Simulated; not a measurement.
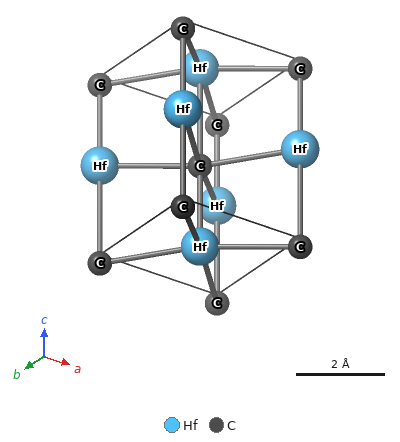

Figure 1. The structure (ball-and-stick view of the cell 2 times as large as that of the calculation, set on its symmetry axes, seen at an oblique angle). An atom can appear more than once, as a periodic image.

Single-point calculation of HfC

- system: HfC (I4mm, 2 atoms in the cell)
- method: DFT PBEsol, scalar-relativistic, plane waves, PAW, no spin polarisation

The structure derives from an entry of the Crystallography Open Database. It belongs to a series of runs on one base structure; here: atom 2 (C) moved by (-0.225, +0.000) A along x and y. Figures and captions count atoms from 1; the log counts them from 0 in places.

### The program's output
```
Engine: dft, aarch64-unknown-linux-gnu
Pseudopotentials: kind: paw
Pseudopotential: Hf, paw, valence charge 26, recommended cutoff 420 eV (normal), Hf.paw
Pseudopotential: C, paw, valence charge 4, recommended cutoff 420 eV (normal), C.paw
Functional definition: PBEsol
  exchange = pbesol_x
  correlation = pbesol_c
Crystal: 2 atoms, lattice volume = 25.136 Å³
Basis set: ecut = 420 eV, 531 PW (Γ), exchange–correlation on 48×48×48 points (8 copies of the dense FFT grid, shifted against one another)
Bands: 19, of which v1, the nominal top of the filled ones, is band 15 counted from 1 (14 counted from 0)
Symmetry: 8 space group operations
Space group: I4mm (ITA 107), of the structure as read, at distance tolerance 2.9e-5 Å
k-points: 480 of 5832 (time reversal used)
Non-local potential: Hf, projectors of the file, l = 0: 3, l = 1: 2, l = 2: 2, l = 3: 3
Non-local potential: C, projectors of the file, l = 0: 2, l = 1: 2, l = 2: 1
PAW form: soft (Blöchl's): semilocal exchange-correlation on the pseudo side does not see the compensation charge
PAW frozen core: Hf, regenerated for the run's functional, and the local potential with it (the file was generated under x = pbe(κ = 0.804, μ = 0.2195149727645171), c = pbe(β = 0.06672455060314922))
PAW frozen core: C, regenerated for the run's functional, and the local potential with it (the file was generated under x = pbe(κ = 0.804, μ = 0.2195149727645171), c = pbe(β = 0.06672455060314922))
PAW one-centre angular grid: Hf, 590 points (default); XC on 64 Gauss nodes
PAW one-centre angular grid: C, 110 points (default); XC on 64 Gauss nodes
Initial density: superposition of atomic densities (neutral atoms: chi_scale 0, normalization atom), corrected by the library's trained network
Initial wavefunctions: pseudopotential atomic-orbital guess
Functional: x = pbesol(κ = 0.804, μ = 0.12345679012345678), c = pbesol(β = 0.046)
SCF iter   1: F=—  HF=-15846.498858 eV  |F-HF|=—  |Δ(HF+E_count)|=         —  Δρ=9.08e-3  dr2=2.55e-2  ethr=1.77e-3  ⟨swp⟩=4.7  Hψ=37257  notcnv=0
preconditioner: auto → Kerker (q_TF=auto, 2.810 Å⁻¹)  [metal: Δε(μ)=0.051 eV  Ē_g=18.098 eV  σ=0.150 eV  W_gap=0.19  n_scr=14 (ndim 8)  ℏωp=39.2 eV  f_vac=0.000  D(μ)=0.12/eV (n_scr^D=0)]
SCF iter   2: F=—  HF=-15846.492927 eV  |F-HF|=—  |Δ(HF+E_count)|=   5.93e-3  Δρ=3.03e-3  dr2=2.54e-3  ethr=8.50e-5  ⟨swp⟩=1.1  Hψ=13035  notcnv=0
SCF iter   3: F=—  HF=-15846.492389 eV  |F-HF|=—  |Δ(HF+E_count)|=   5.38e-4  Δρ=7.46e-4  dr2=7.82e-5  ethr=8.48e-6  ⟨swp⟩=2.0  Hψ=14281  notcnv=0
SCF iter   4: F=—  HF=-15846.492362 eV  |F-HF|=—  |Δ(HF+E_count)|=   2.70e-5  Δρ=4.84e-4  dr2=4.16e-5  ethr=2.61e-7  ⟨swp⟩=2.2  Hψ=16357  notcnv=0
SCF iter   5: F=—  HF=-15846.492357 eV  |F-HF|=—  |Δ(HF+E_count)|=   4.80e-6  Δρ=2.21e-4  dr2=9.57e-6  ethr=1.39e-7  ⟨swp⟩=1.1  Hψ=9395  notcnv=0
SCF iter   6: F=—  HF=-15846.492355 eV  |F-HF|=—  |Δ(HF+E_count)|=   2.16e-6  Δρ=4.87e-5  dr2=4.95e-7  ethr=3.19e-8  ⟨swp⟩=2.1  Hψ=15761  notcnv=0
SCF iter   7: F=-15846.492354 eV  HF=-15846.492354 eV  |F-HF|=5.83e-9  |Δ(HF+E_count)|=   2.90e-7  Δρ=8.42e-6  dr2=1.81e-8  ethr=3.33e-10  ⟨swp⟩=6.9  Hψ=50000  notcnv=0
SCF 1 converged in 7 iterations: F = -15846.492354 eV  dr2 = 1.81e-8
  greatest PAW one-centre occupation: 0.998 electrons in one spin orbital (limit 2), on the Hf atom at site 0 (counted from 0), in its partial waves of l = 0
SCF converged after 7 iterations
Free energy (F): -15846.492354 eV
Harris-Foulkes:  -15846.492354 eV  (|F-HF|=5.83e-9)
Internal energy: -15846.491037 eV  (E = F + TS)
E sigma→0 (E₀):  -15846.491696 eV
Entropy (-TS):   -0.001317 eV (-0.659 meV/atom)
Fermi energy:    20.030738 eV
--- Per-component energies (eV) ---
  E_band       = 108.318265
  E_kinetic    = 512.358882
  E_local      = -5007.465746  (includes V_loc(G=0)·N_el)
  E_nonlocal   = -1211.021810
  E_hartree    = 2364.418635
  E_xc         = -346.445825
  E_vxc        = -326.736893  (∫ρ·V_xc dr)
  E_paw        = -6902.673198  (= ΣΔE_a)
  E_vpaw       = 1412.345764  (= ΣTr[D̂ρ^β])
  E_aug_tail   = 0.000006  (compensation charges beyond the density's cutoff)
  E_ewald      = -5256.934174
  E_core_change = 1.272192  (= ΣΔE_core)
  E_smearing   = -0.001317  (= −TS)
  E_closure    = -0.000000  (closes the sum)
  Σ components = -15846.492354   (vs F -15846.492354, Δ=0.00e0)
--- Forces (eV/Å), atoms counted from 1 ---
  atom   1  Hf    -2.01488827    -0.00000000     0.00000000
  atom   2  C      2.01484464     0.00000000     0.00000000
  max |Σ_I F_I| component: 4.36e-5 eV/Å
--- Stress (GPa, compression-positive) ---
        8.832102       0.000000       0.000000
        0.000000      -7.116106       0.000000
        0.000000       0.000000      -7.116106
  P = ⅓ Tr σ = -1.8000 GPa (-18.000 kbar)
--- Band table (eV; the first three rows and the last of 480) ---
  k-point 0: bands = ["-41.0875", "-9.5699", "-9.5588", "-9.5588", "7.6784", "8.9446", "8.9497", "8.9497", "8.9794", "9.0351", "9.0351", "9.0362", "19.8256", "19.8256", "20.1413", "21.2918", "22.6677", "22.6677", "23.3179"]
  k-point 1: bands = ["-41.0863", "-9.5871", "-9.5660", "-9.5610", "7.7533", "8.9457", "8.9502", "8.9515", "8.9838", "9.0334", "9.0337", "9.0358", "19.4150", "19.7185", "20.2322", "21.3123", "22.3355", "22.5834", "23.9148"]
  k-point 2: bands = ["-41.0827", "-9.6495", "-9.5735", "-9.5674", "7.9697", "8.9483", "8.9529", "8.9567", "8.9991", "9.0286", "9.0287", "9.0359", "18.7267", "19.3922", "19.9416", "21.4768", "22.1495", "22.5610", "24.8938"]
  k-point 479: bands = ["-41.0329", "-10.0120", "-9.9476", "-9.8244", "8.9075", "8.9816", "8.9831", "8.9912", "9.0043", "9.0044", "9.0060", "10.4881", "16.9979", "17.0441", "17.0684", "23.4541", "24.4757", "26.6461", "26.9937"]
```

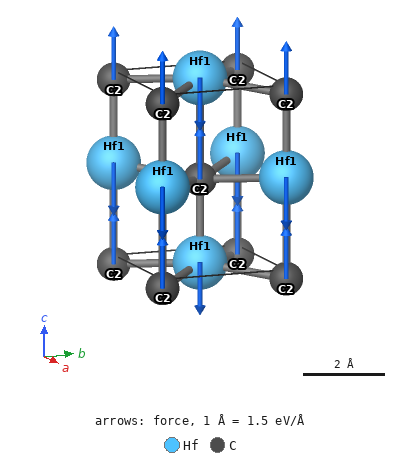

Figure 2. Forces on the atoms as blue arrows (ball-and-stick view of the cell 2 times as large as that of the calculation, set on its symmetry axes, seen slightly off an axis; atoms are numbered from 1 in the order of the input). The largest act on Hf1 (2.01 eV/Å); C2 (2.01 eV/Å). The geometry is not a stationary point of this energy.

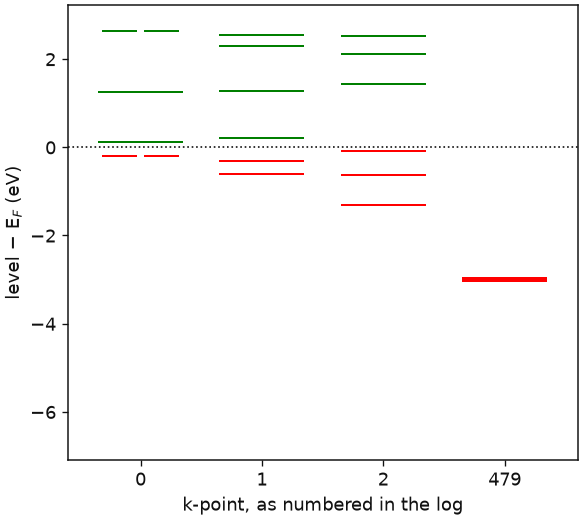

Figure 3. Kohn–Sham levels near the Fermi level (dotted) at the few k-points that the log prints; levels within 0.02 eV of each other stand side by side. The system is metallic on the full mesh.

This output came from the following input.

### The input
```yaml
crystal:
  lattice:
    - [0.0, 2.325, 2.325]
    - [2.325, 0.0, 2.325]
    - [2.325, 2.325, 0.0]
  atoms:
    - { symbol: Hf, position: [0.5, 0.5, 0.5] }
    - { symbol: C, position: [0.0483870968, -0.0483870968, -0.0483870968] }
basis:
  ecutwfc: 420
kpoints:
  mp_grid: { grid: [18, 18, 18] }
hamiltonian:
  xc: pbesol
scf:
  occupations: { method: gaussian, width: 0.15 }
output:
  forces: true
  stress: true
  eigenvalues: true
```

Launched with:
```bash
dft run input.yaml --threads 1 --pin off --max-ram 2560MiB --backend cpu --events-out ev --progress --plain --runs-dir out
```

### Summary

| quantity | value |
| --- | --- |
| outcome | converged |
| space group (tolerance 0.01 Å) | I4mm (107) |
| electrons treated | 30 |
| free energy | −15846.4924 eV |
| Fermi energy | 20.031 eV |
| gap on the k-point mesh | none (metallic) |
| pressure | −1.80 GPa |
| largest force (length of the vector) | 2.015 eV/Å |
| hardware | 1 thread of Arm Neoverse V1, 24 GiB of memory available, shared host |
| wall time | 23 s |
| peak memory | 0.51 GiB |

### Remarks

Spin–orbit coupling is left out, which matters for Hf.
